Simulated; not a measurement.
# Geometry relaxation of Ga8As8N2O (part 1 of 5)

Ga8As8N2O (slab, 19 atoms in the cell), computed with DFT PBE+D3(BJ), scalar-relativistic, plane waves, PAW, no spin polarisation.

The structure derives from an entry of the Crystallography Open Database. The input holds or restrains some coordinates. Forces given for the steps count only the free coordinates. It belongs to a series of runs on one base structure; here: 1 N2O a cell, flat, over a bridge Ga-As site. Figures and captions count atoms from 1; the log counts them from 0 in places.

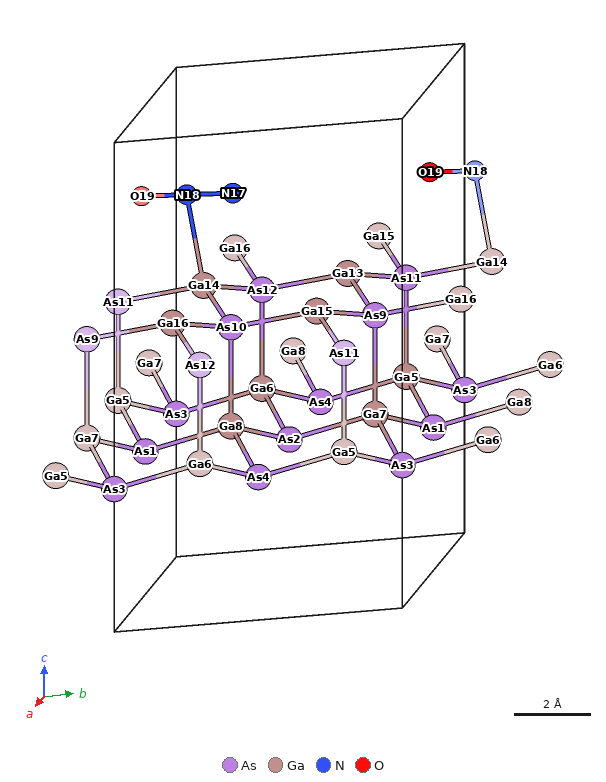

**Figure 1.** The structure as given in the input (ball-and-stick view of the cell of the calculation, with the vacuum cut short, seen slightly off an axis; neighbours outside the cell are drawn fainter; atoms are numbered from 1 in the order of the input). An atom can appear more than once, as a periodic image.

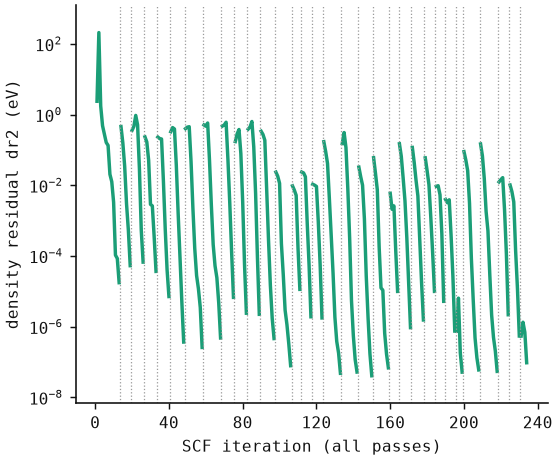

**Figure 2.** Convergence of the self-consistent field: density residual dr2 against the SCF iteration. The dotted lines part the SCF passes of the relaxation: geometry steps, rejected trials and re-solves on a re-selected basis. The 32 passes take 4 to 13 iterations each, 234 in all.

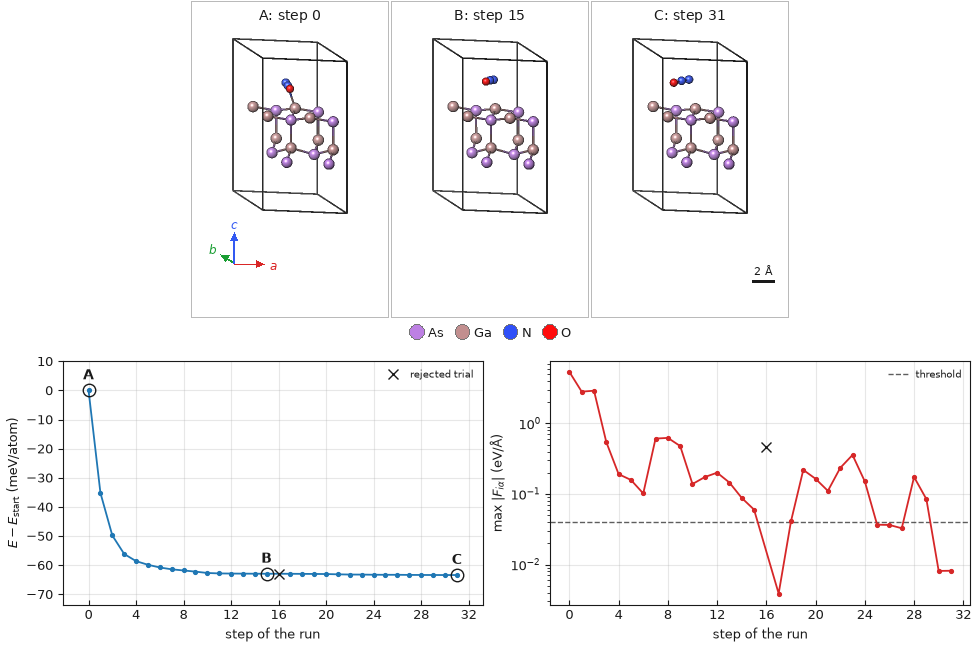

**Figure 3.** Frames of the restrained relaxation (ball-and-stick view of the cell of the calculation, with the vacuum cut short (origin shifted), seen slightly off an axis) above the curves, on which the letters mark them (the first geometry is step 0 here and step 1 in the log).

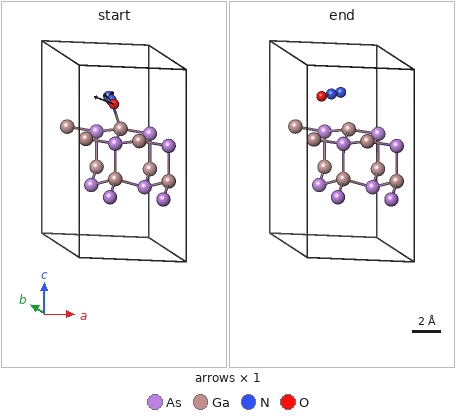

**Figure 4.** Before (left) and after (right) the restrained relaxation, at one scale (ball-and-stick view of the cell of the calculation, with the vacuum cut short (origin shifted), seen slightly off an axis). The black arrows give the displacements, at true length. After 31 geometry steps the energy has fallen by 63.4 meV per atom. Largest force component: 5.4 eV/Å at the start, 0.0082 eV/Å at the end. The line search rejected the trial step at point 16 (counted from 0) and went back. The largest move is that of O19, 1.84 Å. By element the largest moves are O 1.84 Å, N 1.46 Å, Ga 0.05 Å, As 0.03 Å. The cell doesn't change. Distances before and after: Ga14–N18 2.447 → 3.622 Å, N17–N18 1.230 → 1.138 Å, N18–O19 1.208 → 1.189 Å, Ga5–As11 2.702 → 2.691 Å. Among the angles that change: N17–N18–O19 180.0° → 177.4°. (Atoms are counted from 1 in the order of the input.)

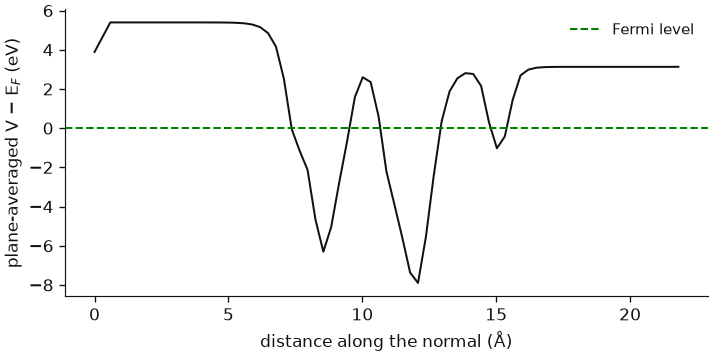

**Figure 5.** Plane average of the electrostatic potential energy of an electron across the cell, from the Fermi level. The vacuum level lies 3.13 eV above the Fermi level on the upper side and 5.40 eV on the lower.

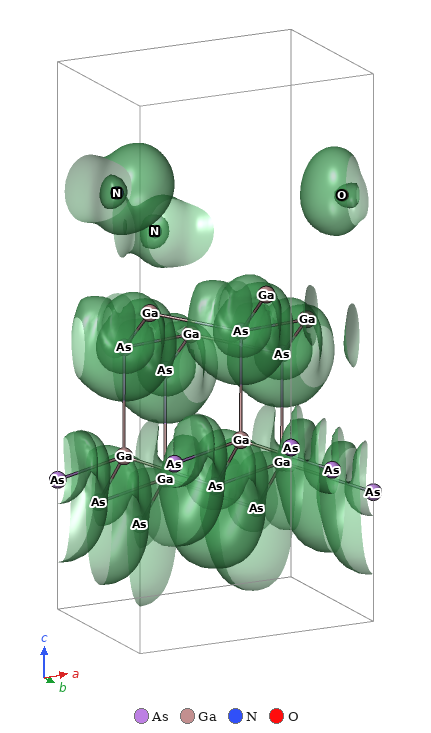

**Figure 6.** Isosurface of the ELF at 0.6 (green), seen at an oblique angle. Core shells and regions of very low density are left out. Sticks mark near contacts. Profiles from the grid: N–N (1.14 Å): the ELF peaks at about 0.80 between the atoms (inside overlapping PAW spheres, so only a guide) (a double or triple bond). N–O (1.19 Å): the ELF peaks at about 0.80 between the atoms (inside overlapping PAW spheres, so only a guide) (a multiple bond by its length, whose ELF region spreads away from the axis). The fields are those of the smooth PAW valence density.

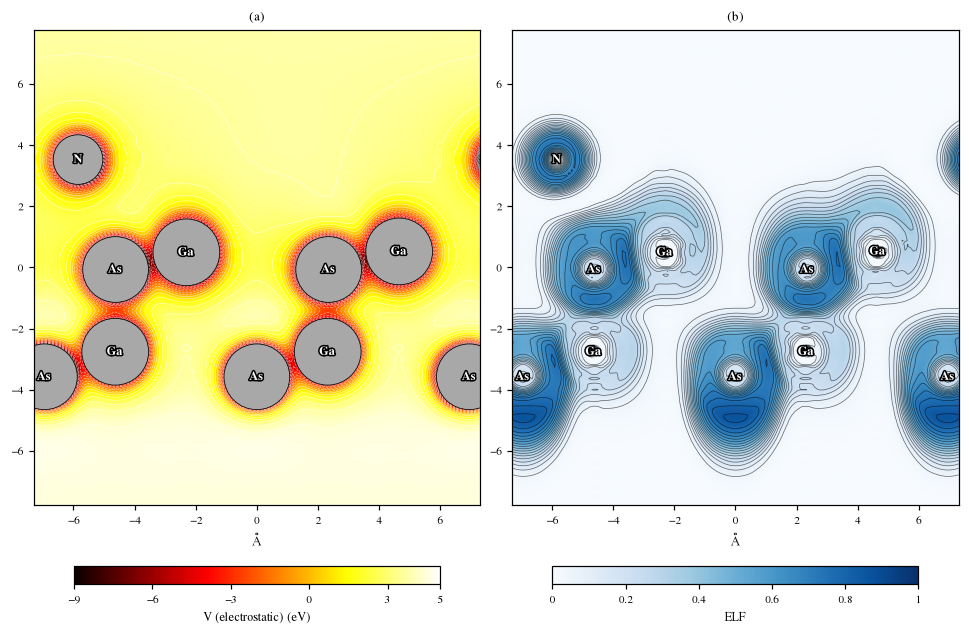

**Figure 7.** (a) electrostatic potential (local pseudopotential plus Hartree) felt by an electron; (b) ELF on the (110) plane of the calculation cell, a cut from vacuum to vacuum. Grey discs, where drawn, cover atomic cores. Ga–As (2.38 Å): the ELF peaks at about 0.75 between the atoms, as expected for localised, shared-pair bonding. Ga–As (2.46 Å): the ELF is about 0.70 at the midpoint. Ga–As (2.69 Å): the ELF is about 0.60 at the midpoint. The strong features right at Ga lie inside the PAW spheres (semicore, d or f shells) and say nothing about bonding.

These pictures come from the run below.

## Input file
```yaml
crystal:
  lattice:
    - [8.0267120191, 0.0, 0.0]
    - [-4.0133560095, 6.9513365174, 0.0]
    - [0.0, 0.0, 22.0961143248]
  atoms:
    - { symbol: As, position: [0.5, 0.0, 0.3620546076] }
    - { symbol: As, position: [0.5, 0.5, 0.3620546076] }
    - { symbol: As, position: [0.0, 0.0, 0.3620546076] }
    - { symbol: As, position: [0.0, 0.5, 0.3620546076] }
    - { symbol: Ga, position: [0.1666666667, 0.8333333333, 0.3991300342] }
    - { symbol: Ga, position: [0.1666666667, 0.3333333333, 0.3991300342] }
    - { symbol: Ga, position: [0.6666666667, 0.8333333333, 0.3991300342] }
    - { symbol: Ga, position: [0.6666666667, 0.3333333333, 0.3991300342] }
    - { symbol: As, position: [0.6666666667, 0.8333333333, 0.5214078962] }
    - { symbol: As, position: [0.6666666667, 0.3333333333, 0.5214078962] }
    - { symbol: As, position: [0.1666666667, 0.8333333333, 0.5214078962] }
    - { symbol: As, position: [0.1666666667, 0.3333333333, 0.5214078962] }
    - { symbol: Ga, position: [0.3333333333, 0.6666666667, 0.5471409788] }
    - { symbol: Ga, position: [0.3333333333, 0.1666666667, 0.5471409788] }
    - { symbol: Ga, position: [0.8333333333, 0.6666666667, 0.5471409788] }
    - { symbol: Ga, position: [0.8333333333, 0.1666666667, 0.5471409788] }
    - { symbol: "N", position: [0.25, 0.25, 0.6512316785] }
    - { symbol: "N", position: [0.2170340772, 0.0829731916, 0.6512316785] }
    - { symbol: O, position: [0.1846630684, -0.0810754949, 0.6512316785] }
basis:
  ecutwfc: 420
kpoints:
  mp_grid: { grid: [2, 2, 1] }
hamiltonian:
  xc: pbe
  dispersion: d3bj
scf:
  occupations: { method: gaussian, width: 0.05 }
output:
  forces: true
  eigenvalues: true
  write_density: true
  write_potential: true
  elf: true
  volumetric_format: npy
relax:
  adjacent_minimum: "off"
  f_tol: 0.04
  max_steps: 100
  constraints: [{ sites: [0, 1, 2, 3, 4, 5, 6, 7] }]
efield:
  axis: 3
  dipole_correction: true
  ramp_width: 0.04
```

Command:
```bash
dft run input.yaml --threads 4 --pin off --max-ram 10240MiB --backend cpu --events-out ev --progress --plain --runs-dir out
```

## The program's output
```
Engine: dft, x86_64-unknown-linux-gnu
Pseudopotentials: kind: paw
Pseudopotential: As, paw, valence charge 15, recommended cutoff 420 eV (normal), As.paw
Pseudopotential: Ga, paw, valence charge 13, recommended cutoff 420 eV (normal), Ga.paw
Pseudopotential: N, paw, valence charge 5, recommended cutoff 420 eV (normal), N.paw
Pseudopotential: O, paw, valence charge 6, recommended cutoff 420 eV (normal), O.paw
Functional definition: PBE
  parameter kappa = 0.804
  parameter beta = 0.06672455060314922
  exchange = pbe_x(kappa = kappa, mu = beta*pi^2/3)
  correlation = pbe_c(beta = beta)
Crystal: 19 atoms, lattice volume = 1232.883 Å³
Basis set: ecut = 420 eV, 24175 PW (Γ), exchange–correlation on 108×108×300 points (8 copies of the dense FFT grid, shifted against one another)
Bands: 144, of which v1, the nominal top of the filled ones, is band 120 counted from 1 (119 counted from 0)
Symmetry: 1 space group operations
Space group: P1 (ITA 1), of the structure as read, at distance tolerance 1.1e-4 Å
k-points: 4
Non-local potential: As, projectors of the file, l = 0: 2, l = 1: 2, l = 2: 3, l = 3: 1
Non-local potential: Ga, projectors of the file, l = 0: 2, l = 1: 2, l = 2: 3, l = 3: 1
Non-local potential: N, projectors of the file, l = 0: 2, l = 1: 2, l = 2: 1
Non-local potential: O, projectors of the file, l = 0: 2, l = 1: 2, l = 2: 1
PAW form: soft (Blöchl's): semilocal exchange-correlation on the pseudo side does not see the compensation charge
PAW one-centre angular grid: As, 590 points (default); XC on 64 Gauss nodes
PAW one-centre angular grid: Ga, 590 points (default); XC on 64 Gauss nodes
PAW one-centre angular grid: N, 110 points (default); XC on 64 Gauss nodes
PAW one-centre angular grid: O, 110 points (default); XC on 64 Gauss nodes
Initial density: superposition of atomic densities (neutral atoms: chi_scale 0, normalization atom), corrected by the library's trained network
Initial wavefunctions: pseudopotential atomic-orbital guess
Functional: x = pbe(κ = 0.804, μ = 0.2195149727645171), c = pbe(β = 0.06672455060314922)
SCF iter   1: F=—  HF=-70447.847894 eV  |F-HF|=—  |Δ(HF+E_count)|=         —  Δρ=4.30e-3  dr2=2.39e0  ethr=1.77e-3  p=0.376 e·Å  D=5.51e-2 V/Å  ΔV_dip=-1.22 eV  dr2_dipole=9.12e-1  V_vac-E_F(+/−)=4.08/5.30 eV  ⟨swp⟩=6.0  Hψ=2303  notcnv=0  defer=31
efield: sawtooth ramp at fractional position 0.9866 (placed from the atoms, in the widest stretch of the axis that holds none; the zero of the levels goes with the place), width 0.0400; the density the first Hamiltonian is built on has a dipole p = 0.376 e·Å; the dipole correction subtracts the counter field D = 5.51e-2 V/Å, which shifts the + side's vacuum level by -1.22 eV against the − side's; the planar-averaged density in the ramp window peaks in size at 2.6e-5 e/Å³
preconditioner: auto → LDOS  [insulator: Δε(μ)=0.167 eV  Ē_g=13.590 eV  σ=0.050 eV  W_gap=0.98  n_scr=188 (ndim 8)  ℏωp=13.3 eV  f_vac=0.634  D(μ)=0.95/eV (n_scr^D=2)  ε∞_Penn≈2.0  β→1.0]
SCF iter   2: F=—  HF=-70456.174038 eV  |F-HF|=—  |Δ(HF+E_count)|=    8.33e0  Δρ=5.09e-2  dr2=2.10e2  ethr=9.97e-4  p=1.430 e·Å  D=2.10e-1 V/Å  ΔV_dip=-4.64 eV  dr2_dipole=7.65e1  V_vac-E_F(+/−)=1.73/6.37 eV  ⟨swp⟩=4.2  Hψ=1057  notcnv=0  defer=62  recentre
SCF iter   3: F=—  HF=-70447.809623 eV  |F-HF|=—  |Δ(HF+E_count)|=    8.36e0  Δρ=4.08e-3  dr2=1.76e0  ethr=9.97e-4  p=0.412 e·Å  D=6.05e-2 V/Å  ΔV_dip=-1.34 eV  dr2_dipole=6.57e-1  V_vac-E_F(+/−)=3.99/5.33 eV  ⟨swp⟩=3.8  Hψ=1049  notcnv=0  defer=55
SCF iter   4: F=—  HF=-70447.709384 eV  |F-HF|=—  |Δ(HF+E_count)|=   1.00e-1  Δρ=3.10e-3  dr2=4.86e-1  ethr=7.33e-4  p=0.487 e·Å  D=7.15e-2 V/Å  ΔV_dip=-1.58 eV  dr2_dipole=1.29e-1  V_vac-E_F(+/−)=3.79/5.38 eV  ⟨swp⟩=1.0  Hψ=664  notcnv=0  defer=61
SCF iter   5: F=—  HF=-70447.670746 eV  |F-HF|=—  |Δ(HF+E_count)|=   3.86e-2  Δρ=2.62e-3  dr2=2.81e-1  ethr=2.03e-4  p=0.530 e·Å  D=7.78e-2 V/Å  ΔV_dip=-1.72 eV  dr2_dipole=4.27e-2  V_vac-E_F(+/−)=3.67/5.39 eV  ⟨swp⟩=2.0  Hψ=533  notcnv=0  defer=62
SCF iter   6: F=—  HF=-70447.635795 eV  |F-HF|=—  |Δ(HF+E_count)|=   3.50e-2  Δρ=2.18e-3  dr2=1.63e-1  ethr=1.17e-4  p=0.582 e·Å  D=8.54e-2 V/Å  ΔV_dip=-1.89 eV  dr2_dipole=9.91e-3  V_vac-E_F(+/−)=3.52/5.41 eV  ⟨swp⟩=1.8  Hψ=668  notcnv=0  defer=62
SCF iter   7: F=—  HF=-70447.626487 eV  |F-HF|=—  |Δ(HF+E_count)|=   9.31e-3  Δρ=1.76e-3  dr2=1.35e-1  ethr=6.77e-5  p=0.574 e·Å  D=8.43e-2 V/Å  ΔV_dip=-1.86 eV  dr2_dipole=2.48e-2  V_vac-E_F(+/−)=3.54/5.41 eV  ⟨swp⟩=2.0  Hψ=518  notcnv=0  defer=62
SCF iter   8: F=—  HF=-70447.602043 eV  |F-HF|=—  |Δ(HF+E_count)|=   2.44e-2  Δρ=8.38e-4  dr2=2.05e-2  ethr=5.62e-5  p=0.640 e·Å  D=9.40e-2 V/Å  ΔV_dip=-2.08 eV  dr2_dipole=1.26e-3  V_vac-E_F(+/−)=3.34/5.42 eV  ⟨swp⟩=2.0  Hψ=670  notcnv=0  defer=62
SCF iter   9: F=—  HF=-70447.601155 eV  |F-HF|=—  |Δ(HF+E_count)|=   8.89e-4  Δρ=6.10e-4  dr2=1.27e-2  ethr=8.56e-6  p=0.643 e·Å  D=9.44e-2 V/Å  ΔV_dip=-2.09 eV  dr2_dipole=1.76e-3  V_vac-E_F(+/−)=3.33/5.42 eV  ⟨swp⟩=2.0  Hψ=668  notcnv=0  defer=62
SCF iter  10: F=—  HF=-70447.599479 eV  |F-HF|=—  |Δ(HF+E_count)|=   1.68e-3  Δρ=3.32e-4  dr2=3.33e-3  ethr=5.31e-6  p=0.672 e·Å  D=9.86e-2 V/Å  ΔV_dip=-2.18 eV  dr2_dipole=5.51e-4  V_vac-E_F(+/−)=3.25/5.43 eV  ⟨swp⟩=2.0  Hψ=837  notcnv=0  defer=62
SCF iter  11: F=—  HF=-70447.598984 eV  |F-HF|=—  |Δ(HF+E_count)|=   4.95e-4  Δρ=5.57e-5  dr2=1.06e-4  ethr=1.39e-6  p=0.663 e·Å  D=9.74e-2 V/Å  ΔV_dip=-2.15 eV  dr2_dipole=7.30e-9  V_vac-E_F(+/−)=3.28/5.43 eV  ⟨swp⟩=2.0  Hψ=666  notcnv=0  defer=62
SCF iter  12: F=—  HF=-70447.598984 eV  |F-HF|=—  |Δ(HF+E_count)|=   2.83e-7  Δρ=5.45e-5  dr2=8.54e-5  ethr=4.42e-8  p=0.662 e·Å  D=9.72e-2 V/Å  ΔV_dip=-2.15 eV  dr2_dipole=1.24e-5  V_vac-E_F(+/−)=3.28/5.43 eV  ⟨swp⟩=2.0  Hψ=869  notcnv=0  defer=62
SCF iter  13: F=-70447.598961 eV  HF=-70447.598976 eV  |F-HF|=1.53e-5  |Δ(HF+E_count)|=   8.05e-6  Δρ=2.04e-5  dr2=1.76e-5  ethr=1.67e-8  p=0.663 e·Å  D=9.73e-2 V/Å  ΔV_dip=-2.15 eV  dr2_dipole=1.78e-6  V_vac-E_F(+/−)=3.28/5.43 eV  ⟨swp⟩=23.0  Hψ=5411  notcnv=0
SCF 1 converged in 13 iterations: F = -70447.598961 eV  dr2 = 1.76e-5
  greatest PAW one-centre occupation: 0.999 electrons in one spin orbital (limit 2), on the As atom at site 0 (counted from 0), in its partial waves of l = 2
relax step   1: F+E_penalty+E_count = -70447.59896084 eV  Δ(F+E_penalty+E_count) = +0.000e0 eV  max|allowed force component| = 5.370e0 eV/Å  Δτ_max = 0.0000 Å  (13 SCF iters, dr2 threshold 4.00e-5 eV, accepted)
Initial density: handed on by an earlier stage of this run
Initial wavefunctions: those handed on with the density
iter 1 solved again at ethr=1.92e-4 eV; its pass at ethr=3.10e-3 eV (dr2=4.61e-1 eV) is discarded
```

Time and hardware: the PBE+D3(BJ) relaxation behind this (19 atoms in its input) took 5.4 min (wall time) on 4 threads of Intel Xeon Platinum 8488C (Sapphire Rapids), with a peak memory of 3.5 GiB. The host was shared, so the time is rough. The program was a development build.
